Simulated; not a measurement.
# Exchange couplings of GdRh₃B₂

GdRh₃B₂, hexagonal, space group P6/mmm (No. 191), a = 5.403 Å and c = 3.112 Å. The couplings belong to the ferromagnetic state, computed with PBEsol+U (a plane-wave cutoff of 420 eV and 10 × 10 × 14 k-points), with U = 6 eV on Gd f; the moments are 7.13 μB on Gd, counted near the atoms alone. They come from small turns of the moments, whose directions were held while everything else could respond. Energies follow E = −Σ J(ij) e(i)·e(j) over all i ≠ j (each pair enters twice) with unit vectors e; J > 0 favours parallel moments.

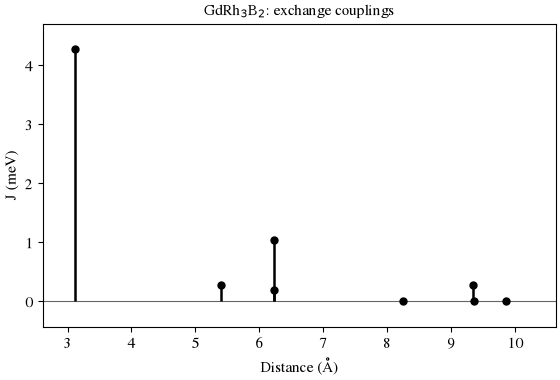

The couplings that matter, and how the neighbours point in this state:

| distance (Å) | parallel neighbours | antiparallel neighbours | J (meV) |
| --- | --- | --- | --- |
| 3.11 | 2 | 0 | 4.28 |
| 5.40 | 6 | 0 | 0.27 |
| 6.22 | 2 | 0 | 1.03 |
| 6.24 | 12 | 0 | 0.19 |
| 9.34 | 2 | 0 | 0.28 |

**Which pairs couple most strongly, and how do they want to align?** The strongest coupling, 4.28 meV, joins Gd–Gd pairs 3.11 Å apart (2 neighbours) and favours parallel moments.

**Add up the couplings of one atom, with a plus sign for parallel and a minus sign for antiparallel neighbours. Which ordering temperature does mean-field theory give?** The sum is 15.1 meV. Mean-field theory for classical spins gives T = 2 × 15.1 meV / (3 k_B) = 117 K. Couplings too weak for the table change this by about two percent, and fluctuations bring the real transition of such a model lower.

As a check, the couplings were set against total energies of other collinear orders: the costliest of the three lies 23.6 meV a magnetic atom above this state in self-consistent runs, and 22.8 meV by the couplings. Whether the real crystal orders in this way isn't compared here.

Wall times of the underlying runs (PBEsol+U, spin-polarised, GdB2Rh3, cutoff 420 eV), all on 8 threads of Intel Xeon at 2.70GHz, shared host:

| run | atoms | k-mesh | wall time |
| --- | --- | --- | --- |
| SCF | 12 | 9×9×18 | 3.7 min |
| SCF | 12 | 10×5×14 | 1.7 min |
| SCF | 12 | 10×10×7 | 45 s |
| SCF, exchange couplings and bands, from a saved state | 6 | 10×10×14 | 13 min |

Each time is that of one step. Some steps read the files of earlier runs, which need not all be listed here.
